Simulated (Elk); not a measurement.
## K2S (Fm-3m): optical spectra by all-electron TDDFT kernels and BSE

Can a cheap TDDFT kernel stand in for the Bethe-Salpeter equation in K2S (Fm-3m)?

Program: Elk 11.2.3 (patched build). Level of theory: PBE with a scissors shift, linear response and BSE, all-electron APW+lo. Results are calculated unless marked as measured.

**1. The starting structure**

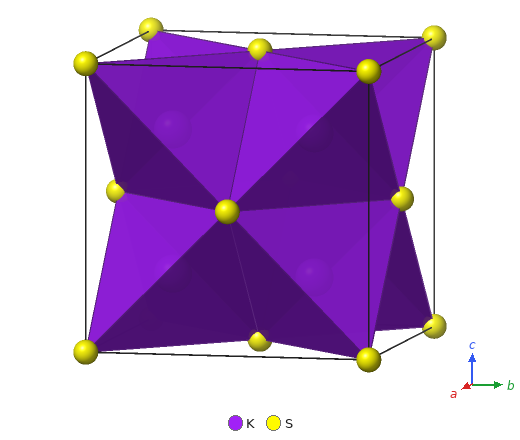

Start, viewed slightly off an axis; potassium purple, sulfur yellow. This picture shows the conventional cell, with its axes. Some periodic images of atoms are drawn too.

The cell and positions come from the Crystallography Open Database and are kept as given unless a step says otherwise.

**2. Ground state**

elk.in reads:

```
tasks
  0

xctype
  20

rgkmax
  8.5

gmaxvr
  18.0

lmaxapw
  10

lmaxo
  8

nxlo
  2

lorbcnd
  .true.

autolinengy
  .true.

tshift
  .false.

ngridk
  6 6 6

swidth
  0.0005

maxscl
  80

sppath
  './'

avec
  -0.0000000000 6.9834828936 6.9834828936
  6.9834828936 -0.0000000000 6.9834828936
  6.9834828936 6.9834828936 -0.0000000000

atoms
  2
  'K.in'
  2
  0.2500000000 0.2500000000 0.2500000000
  0.7500000000 0.7500000000 0.7500000000
  'S.in'
  1
  0.0000000000 0.0000000000 0.0000000000
```

Launch:

```bash
$ OMP_NUM_THREADS=4 elk > log
```

Numbers of over 12 decimals in the logs are rounded to 6 here.

What it wrote:

```text
┌─────────────────────────┐
│ Elk code version 11.2.3 │
└─────────────────────────┘

All units are atomic (Hartree, Bohr, etc.)

┌─────────────────────────────────────────────────┐
│ Ground-state run starting from atomic densities │
└─────────────────────────────────────────────────┘

Lattice vectors :
  -0.000000000       6.983482894       6.983482894
   6.983482894      -0.000000000       6.983482894
   6.983482894       6.983482894      -0.000000000

Reciprocal lattice vectors :
 -0.4498604352      0.4498604352      0.4498604352
  0.4498604352     -0.4498604352      0.4498604352
  0.4498604352      0.4498604352     -0.4498604352

Unit cell volume      :    681.1554199
Brillouin zone volume :   0.3641609627

Muffin-tin inner radius fraction :   0.1000000000E-01

Nuclei treated as point charges

Species : 1 (K)
 parameters loaded from : K.in
 name : potassium
 nuclear charge    :   -19.00000000
 electronic charge :    19.00000000
 atomic mass :    71271.84090
 muffin-tin radius :    2.400000000
 number of radial points in muffin-tin :    993
 inner part over the whole radius :   0.9891652203E-02
 number on inner part of muffin-tin    :    697
 approximate nuclear radius :   0.6514746337E-04
 number of mesh points to nuclear radius :    319
 atomic positions (lattice), magnetic fields (Cartesian) :
  1 :   0.25000000  0.25000000  0.25000000    0.00000000  0.00000000  0.00000000
  2 :  -0.25000000 -0.25000000 -0.25000000    0.00000000  0.00000000  0.00000000

Species : 2 (S)
 parameters loaded from : S.in
 name : sulphur
 nuclear charge    :   -16.00000000
 electronic charge :    16.00000000
 atomic mass :    58450.91931
 muffin-tin radius :    2.200000000
 number of radial points in muffin-tin :    793
 inner part over the whole radius :   0.9890556315E-02
 number on inner part of muffin-tin    :    554
 approximate nuclear radius :   0.6195814986E-04
 number of mesh points to nuclear radius :    251
 atomic positions (lattice), magnetic fields (Cartesian) :
  1 :   0.00000000  0.00000000  0.00000000    0.00000000  0.00000000  0.00000000

Total number of atoms per unit cell :    3
Total muffin-tin volume :    160.4139097
 ratio of muffin-tin to unit cell volume :   0.2355026547

Spin treatment :
 spin-unpolarised

Number of Bravais lattice symmetries :   48
Number of crystal symmetries         :   48
Crystal has inversion symmetry
Real symmetric eigensolver will be used

k-point grid :      6     6     6
k-point offset :    0.000000000       0.000000000       0.000000000
k-point set is reduced with full crystal symmetry group
Total number of k-points :       16

Muffin-tin radius times maximum |G+k| :    8.500000000
 using average radius
Maximum |G+k| for APW functions       :    3.642857143
Maximum (1/2)|G+k|²                   :    6.635204082
Maximum |G| for potential and density :    18.00000000
[...]
electron kinetic            :      1614.3780986857
 core electron kinetic       :      1530.8029231945
 Coulomb                     :     -3125.7411442500
 Coulomb potential           :     -2413.7470087355
 nuclear-nuclear             :     -223.59675272563
 electron-nuclear            :     -3394.5023856323
 Hartree                     :      492.35799410790
 Madelung                    :     -1918.8676398823
 xc potential                :     -126.58482331562
 exchange                    :     -90.649735237291
 correlation                 :     -2.136807
 electron entropic           :    -0.11831901084535E-11
 total energy                :     -1604.1495873901

Difference between fixed linearisation and Fermi energies (dlefe) :  -0.2662568673

Density of states at Fermi energy :   0.1999123086E-06
 (states/Hartree/unit cell)

Estimated indirect band gap :   0.1485003689
 from k-point 13 to k-point 1
Estimated direct band gap   :   0.1547486550
 at k-point 1

Charges :
 core                        :    30.00000000
 valence                     :    24.00000000
 interstitial                :    3.956543274
 muffin-tins (core leakage)
  species : 1 (K)
   atom 1                    :    17.53473647     ( -0.1024217280E-06)
   atom 2                    :    17.53473647     ( -0.1024217280E-06)
  species : 2 (S)
   atom 1                    :    14.97398378     (  0.6804994847E-04)
 total in muffin-tins        :    50.04345673
 total calculated charge     :    53.99994257
 total charge                :    54.00000000
 error                       :   0.5743010345E-04

[... loops left out ...]

┌──────────────────┐
│ Loop number : 15 │
└──────────────────┘

Energies :
 Fermi                       :     0.53168254678103E-01
 sum of occupied eigenvalues :     -920.44846941718
 electron kinetic            :      1613.5278565538
 core electron kinetic       :      1530.2622641842
 Coulomb                     :     -3124.4862567374
 Coulomb potential           :     -2414.1841180547
 nuclear-nuclear             :     -223.59675272563
 electron-nuclear            :     -3391.4090846324
 Hartree                     :      490.51958062060
 Madelung                    :     -1917.3941977101
 xc potential                :     -119.79220791629
 exchange                    :     -90.475240337890
 correlation                 :     -2.136466
 electron entropic           :    -0.11847518673956E-11
 total energy                :     -1603.5701066870

Difference between fixed linearisation and Fermi energies (dlefe) :  -0.1055932531

Density of states at Fermi energy :   0.1999162098E-06
 (states/Hartree/unit cell)

Estimated indirect band gap :   0.8817915387E-01
 from k-point 13 to k-point 1
Estimated direct band gap   :   0.9560689140E-01
 at k-point 1

Charges :
 core                        :    30.00000000
 valence                     :    24.00000000
 interstitial                :    4.291876270
 muffin-tins (core leakage)
  species : 1 (K)
   atom 1                    :    17.60892598     ( -0.1016691993E-06)
   atom 2                    :    17.60892598     ( -0.1016691993E-06)
  species : 2 (S)
   atom 1                    :    14.49027178     (  0.6964249423E-04)
 total in muffin-tins        :    49.70812373
 total calculated charge     :    53.99994130
 total charge                :    54.00000000
 error                       :   0.5870237557E-04

┌──────────────────────────────┐
│ Self-consistent loop stopped │
└──────────────────────────────┘

Wrote STATE.OUT
```

It took 25 s on 4 threads of Arm Neoverse V1, shared host; peak memory 0.33 GiB.

Gap 2.40 eV, least direct gap 2.60 eV on this mesh.

**3. TB09 potential**

elk.in, as its differences from that of step 2:

```diff
@@ -4,3 +4,3 @@
 xctype
-  20
+  100 208 12
 
@@ -18,9 +18,3 @@
 
-nxlo
-  2
-
 lorbcnd
-  .true.
-
-autolinengy
   .true.
@@ -37,3 +31,15 @@
 maxscl
-  80
+  200
+
+mixtype
+  1
+
+epspot
+  1.e-5
+
+epsengy
+  1.0
+
+beta0
+  0.05
```

Launch:

```bash
$ OMP_NUM_THREADS=4 elk > log
```

What it wrote:

```text
┌─────────────────────────┐
│ Elk code version 11.2.3 │
└─────────────────────────┘

All units are atomic (Hartree, Bohr, etc.)

┌─────────────────────────────────────────────────┐
│ Ground-state run starting from atomic densities │
└─────────────────────────────────────────────────┘

Lattice vectors :
  -0.000000000       6.983482894       6.983482894
   6.983482894      -0.000000000       6.983482894
   6.983482894       6.983482894      -0.000000000

Reciprocal lattice vectors :
 -0.4498604352      0.4498604352      0.4498604352
[...]
muffin-tins (core leakage)
  species : 1 (K)
   atom 1                    :    17.67399807     ( -0.1113913530E-06)
   atom 2                    :    17.67399807     ( -0.1113913530E-06)
  species : 2 (S)
   atom 1                    :    14.65570052     (  0.6494993295E-04)
 total in muffin-tins        :    50.00369666
 total calculated charge     :    53.99994818
 total charge                :    54.00000000
 error                       :   0.5181724318E-04

Tran-Blaha '09 constant c :    1.348099001

┌──────────────────────────────┐
│ Self-consistent loop stopped │
└──────────────────────────────┘

Wrote STATE.OUT
[key lines of the parts left out:]
total energy                :     -1510.4680471205
```

Elapsed: 7.2 min, on 4 threads; peak memory 0.33 GiB.

Gap 4.98 eV, least direct gap 5.13 eV on this mesh. The potential's own target was not met, but the gap had settled. The shift taken is 2.527 eV.

**4. Shifted mesh for spectra**

Spectra converge faster on a mesh shifted off the symmetry points, so the states are solved again there.

elk.in, as its differences from that of step 3:

```diff
@@ -4,3 +4,3 @@
 xctype
-  100 208 12
+  20
 
@@ -18,3 +18,9 @@
 
+nxlo
+  2
+
 lorbcnd
+  .true.
+
+autolinengy
   .true.
@@ -25,3 +31,3 @@
 ngridk
-  6 6 6
+  2 2 2
 
@@ -31,15 +37,9 @@
 maxscl
-  200
+  80
 
-mixtype
-  1
+vkloff
+  0.05 0.15 0.25
 
-epspot
-  1.e-5
-
-epsengy
-  1.0
-
-beta0
-  0.05
+nempty
+  10
```

Launch:

```bash
$ OMP_NUM_THREADS=4 elk > log
```

What it wrote:

```text
┌─────────────────────────┐
│ Elk code version 11.2.3 │
└─────────────────────────┘

All units are atomic (Hartree, Bohr, etc.)

┌─────────────────────────────────────────────────┐
│ Ground-state run starting from atomic densities │
└─────────────────────────────────────────────────┘

Lattice vectors :
  -0.000000000       6.983482894       6.983482894
   6.983482894      -0.000000000       6.983482894
   6.983482894       6.983482894      -0.000000000

Reciprocal lattice vectors :
 -0.4498604352      0.4498604352      0.4498604352
[...]
interstitial                :    4.286080990
 muffin-tins (core leakage)
  species : 1 (K)
   atom 1                    :    17.60927995     ( -0.1016717359E-06)
   atom 2                    :    17.60927995     ( -0.1016717359E-06)
  species : 2 (S)
   atom 1                    :    14.49535911     (  0.6968380374E-04)
 total in muffin-tins        :    49.71391901
 total calculated charge     :    53.99994052
 total charge                :    54.00000000
 error                       :   0.5948134847E-04

┌──────────────────────────────┐
│ Self-consistent loop stopped │
└──────────────────────────────┘

Wrote STATE.OUT
[key lines of the parts left out:]
total energy                :     -1603.5684110431
```

The job ended after 17 s (4 threads; peak memory 0.33 GiB; 48 s of CPU time).

Gap 2.65 eV, least direct gap 2.83 eV on this mesh.

**5. Independent particles**

The simplest spectrum: a sum over transitions, no local fields.

elk.in, as its differences from that of step 4:

```diff
@@ -1,3 +1,4 @@
 tasks
-  0
+  120
+  121
 
@@ -33,8 +34,2 @@
 
-swidth
-  0.0005
-
-maxscl
-  80
-
 vkloff
@@ -44,2 +39,20 @@
   10
+
+swidth
+  0.00551
+
+scissor
+  0.09286
+
+gmaxrf
+  2.5
+
+wplot
+  282 100 0
+  0.0 0.5192
+
+optcomp
+  1 1
+  2 2
+  3 3
```

Launch:

```bash
$ OMP_NUM_THREADS=4 elk > log
```

What it wrote:

```text
┌─────────────────────────────────┐
│ Elk code version 11.2.3 started │
└─────────────────────────────────┘

Info(readinput): the functional depends on the density's gradient
 muffin-tin radial points multiplied by    2.00000
 (not where nrmtscf is given)

┌────────────────────┐
│ Current task : 120 │
└────────────────────┘

Info(genpmat): 1 of 8 k-points
Info(genpmat): 2 of 8 k-points
[... further progress lines ...]

Info(writepmat):
 momentum matrix elements written to file PMAT.OUT

┌────────────────────┐
│ Current task : 121 │
└────────────────────┘
Info(dielectric): 1 of 8 k-points
Info(dielectric): 2 of 8 k-points
[... further progress lines ...]

Info(dielectric):
 dielectric tensor written to EPSILON_ij.OUT
 optical conductivity written to SIGMA_ij.OUT
 for components
  i = 1, j = 1
  i = 2, j = 2
  i = 3, j = 3

┌──────────────────┐
│ Elk code stopped │
└──────────────────┘
```

It took 1.4 s on 4 threads; peak memory 0.22 GiB; 3.3 s of CPU time.

ε(0) = 2.95, tallest peak 8.29 at 7.92 eV.

**6. RPA with local fields**

Local fields come in through the Hartree kernel.

elk.in, as its differences from that of step 5:

```diff
@@ -1,4 +1,3 @@
 tasks
-  120
-  121
+  320
 
@@ -47,3 +46,3 @@
 gmaxrf
-  2.5
+  1.5
 
@@ -57,2 +56,5 @@
   3 3
+
+fxctype
+  1
```

Launch:

```bash
$ OMP_NUM_THREADS=4 elk > log
```

What it wrote:

```text
┌─────────────────────────────────┐
│ Elk code version 11.2.3 started │
└─────────────────────────────────┘

Info(readinput): the functional depends on the density's gradient
 muffin-tin radial points multiplied by    2.00000
 (not where nrmtscf is given)

┌────────────────────┐
│ Current task : 320 │
└────────────────────┘
Info(tddftlr): 1 of 8 k-points
Info(tddftlr): 2 of 8 k-points
[... further progress lines ...]

Info(tddftlr):
 Dielectric tensor written to EPSILON_TDDFT_ij.OUT
 Inverse written to EPSINV_TDDFT_ij.OUT
 Macroscopic part written to EPSM_TDDFT_ij.OUT
 for components
  i = 1, j = 1
  i = 2, j = 2
  i = 3, j = 3

 Faraday angle parameters Δδ and Δβ written to FARADAY.OUT
 MOKE Kerr angle written to KERR_TDDFT.OUT
 Magnetic linear dichroism (MLD) spectrum written to MLD.OUT

 Note that the q-vector is zero and therefore the head of the
 tensor is a 3 × 3 matrix and the wings are 3 × ngrf matrices

┌──────────────────┐
│ Elk code stopped │
└──────────────────┘
```

Wall time 3.5 s (4 threads); peak memory 0.28 GiB; 12 s of CPU time.

ε(0) = 2.54, tallest peak 5.39 at 8.02 eV.

**7. Bootstrap kernel**

The bootstrap kernel is long-ranged and tied to the screening, and can bind an exciton.

elk.in, as its differences from that of step 6:

```diff
@@ -58,3 +58,3 @@
 fxctype
-  1
+  210
```

Launch:

```bash
$ OMP_NUM_THREADS=4 elk > log
```

What it wrote:

```text
┌─────────────────────────────────┐
│ Elk code version 11.2.3 started │
└─────────────────────────────────┘

Info(readinput): the functional depends on the density's gradient
 muffin-tin radial points multiplied by    2.00000
 (not where nrmtscf is given)

┌────────────────────┐
│ Current task : 320 │
└────────────────────┘
Info(tddftlr): 1 of 8 k-points
Info(tddftlr): 2 of 8 k-points
[... further progress lines ...]
Info(tddftlr): done 10 bootstrap iterations
 head of matrix v⁻¹⸍² f_xc v⁻¹⸍² :   0.2445401092
  multiplied by -4π gives α :   -3.072981643

Info(tddftlr):
 Dielectric tensor written to EPSILON_TDDFT_ij.OUT
 Inverse written to EPSINV_TDDFT_ij.OUT
 Macroscopic part written to EPSM_TDDFT_ij.OUT
 for components
  i = 1, j = 1
  i = 2, j = 2
  i = 3, j = 3

 Faraday angle parameters Δδ and Δβ written to FARADAY.OUT
 MOKE Kerr angle written to KERR_TDDFT.OUT
 Magnetic linear dichroism (MLD) spectrum written to MLD.OUT

 Note that the q-vector is zero and therefore the head of the
 tensor is a 3 × 3 matrix and the wings are 3 × ngrf matrices

┌──────────────────┐
│ Elk code stopped │
└──────────────────┘
```

Run time: 4.7 s. Hardware: 4 threads; peak memory 0.28 GiB; 13 s of CPU time.

ε(0) = 2.97, tallest peak 7.70 at 5.21 eV.

**8. Adiabatic LDA kernel**

A local kernel lacks the 1/q² term that binds excitons in a solid.

elk.in, as its differences from that of step 7:

```diff
@@ -58,3 +58,3 @@
 fxctype
-  210
+  3
```

Launch:

```bash
$ OMP_NUM_THREADS=4 elk > log
```

What it wrote:

```text
┌─────────────────────────────────┐
│ Elk code version 11.2.3 started │
└─────────────────────────────────┘

Info(readinput): the functional depends on the density's gradient
 muffin-tin radial points multiplied by    2.00000
 (not where nrmtscf is given)

┌────────────────────┐
│ Current task : 320 │
└────────────────────┘
Info(tddftlr): 1 of 8 k-points
Info(tddftlr): 2 of 8 k-points
[... further progress lines ...]

Info(tddftlr):
 Dielectric tensor written to EPSILON_TDDFT_ij.OUT
 Inverse written to EPSINV_TDDFT_ij.OUT
 Macroscopic part written to EPSM_TDDFT_ij.OUT
 for components
  i = 1, j = 1
  i = 2, j = 2
  i = 3, j = 3

 Faraday angle parameters Δδ and Δβ written to FARADAY.OUT
 MOKE Kerr angle written to KERR_TDDFT.OUT
 Magnetic linear dichroism (MLD) spectrum written to MLD.OUT

 Note that the q-vector is zero and therefore the head of the
 tensor is a 3 × 3 matrix and the wings are 3 × ngrf matrices

┌──────────────────┐
│ Elk code stopped │
└──────────────────┘
```

It took 7.7 s on 4 threads; peak memory 0.28 GiB; 16 s of CPU time.

ε(0) = 2.67, tallest peak 5.72 at 7.97 eV.

**9. Inverse dielectric matrix**

The static inverse dielectric matrix screens the electron-hole attraction in the next steps.

elk.in, as its differences from that of step 8:

```diff
@@ -1,3 +1,3 @@
 tasks
-  320
+  180
 
@@ -46,3 +46,3 @@
 gmaxrf
-  1.5
+  2.5
 
@@ -56,5 +56,2 @@
   3 3
-
-fxctype
-  3
```

Launch:

```bash
$ OMP_NUM_THREADS=4 elk > log
```

What it wrote:

```text
┌─────────────────────────────────┐
│ Elk code version 11.2.3 started │
└─────────────────────────────────┘

Info(readinput): the functional depends on the density's gradient
 muffin-tin radial points multiplied by    2.00000
 (not where nrmtscf is given)

┌────────────────────┐
│ Current task : 180 │
└────────────────────┘

Info(epsinv): 1 of 3 q-points
Info(epsinv): 2 of 3 q-points
Info(epsinv): 3 of 3 q-points

Info(writeepsinv):
 inverse RPA dielectric function, ϵ⁻¹(G,G',q,w), written to EPSINV.OUT

┌──────────────────┐
│ Elk code stopped │
└──────────────────┘
```

The job ended after 14 s (4 threads; peak memory 0.26 GiB; 52 s of CPU time).

**10. BSE**

Light makes an electron and a hole together. The Bethe-Salpeter equation adds their screened attraction and their exchange, in a window of bands around the gap.

elk.in, as its differences from that of step 9:

```diff
@@ -1,3 +1,5 @@
 tasks
-  180
+  185
+  186
+  187
 
@@ -57,2 +59,8 @@
 
+nvbse
+  4
+
+ncbse
+  4
+
 sppath
```

Launch:

```bash
$ OMP_NUM_THREADS=4 elk > log
```

What it wrote:

```text
┌─────────────────────────────────┐
│ Elk code version 11.2.3 started │
└─────────────────────────────────┘

Info(readinput): the functional depends on the density's gradient
 muffin-tin radial points multiplied by    2.00000
 (not where nrmtscf is given)

┌────────────────────┐
│ Current task : 185 │
└────────────────────┘

Info(writehmlbse): setting up BSE Hamiltonian matrix
Info(hmlxbse): 1 of 8 k-points
Info(hmlxbse): 2 of 8 k-points
[... further progress lines ...]

Info(writehmlbse): BSE Hamiltonian matrix written to HMLBSE.OUT

┌────────────────────┐
│ Current task : 186 │
└────────────────────┘
Info(writeevbse): diagonalising the BSE Hamiltonian matrix

Info(writeevbse):
 BSE eigenvectors and eigenvalues written to EVBSE.OUT
 BSE eigenvalues written to EIGVAL_BSE.OUT

┌────────────────────┐
│ Current task : 187 │
└────────────────────┘

Info(dielectric_bse):
 dielectric tensor written to EPSILON_BSE_ij.OUT
 for components
  i = 1, j = 1
  i = 2, j = 2
  i = 3, j = 3

┌──────────────────┐
│ Elk code stopped │
└──────────────────┘
```

Elapsed: 4.4 s, on 4 threads; peak memory 0.27 GiB; 15 s of CPU time.

ε(0) = 2.56, tallest peak 6.68 at 3.81 eV; lowest state 3.814 eV.

The ε₂, BSE has structure finer than the step of the table below, so its rows give means over 1 eV, whole bins alone (the curve runs from 0 to 14.1 eV). Peaks (eV: height): 3.8: 6.68, 4.7: 2.22, 5.4: 3.90, 6.3: 6.52.

Broadening 0.15 eV; scissors 2.53 eV from TB09; shifted mesh; transition window only; mean of xx, yy and zz. Limits: finite bands, cutoff and mesh; coarse k mesh; exciton not shown settled in the k mesh. The ε₂, BSE by photon energy; means over each step:

```
photon energy (eV)  ε₂, BSE
                 1   0.0232
                 2   0.0704
                 3    0.392
                 4     3.06
                 5     2.03
                 6     3.69
                 7     2.50
                 8    0.573
                 9    0.115
                10   0.0402
                11   0.0226
                12   0.0151
                13   0.0136
```

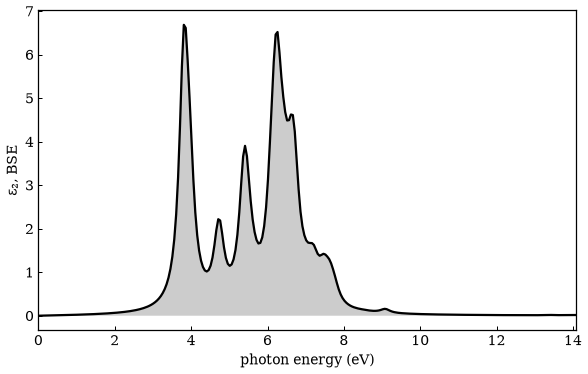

ε₂, BSE against photon energy.

(Continued in part 2 of 2.)

[Paths, hosts, dates, memory and timing lines, banners, echoed tables and standing remarks are left out of the program output.]

[Logs are printed without paths, hosts, clocks, repeated set-up lines and the standing remarks that a program may print on its own settings, such as how far it seeks lower states.]

[Runs of the session that timed out or met a known fault of the program may be left out.]

[Hosts, paths, dates, database ids (printed as entryN), source tags and the programs' standing remarks are cut or masked in the printed files.]
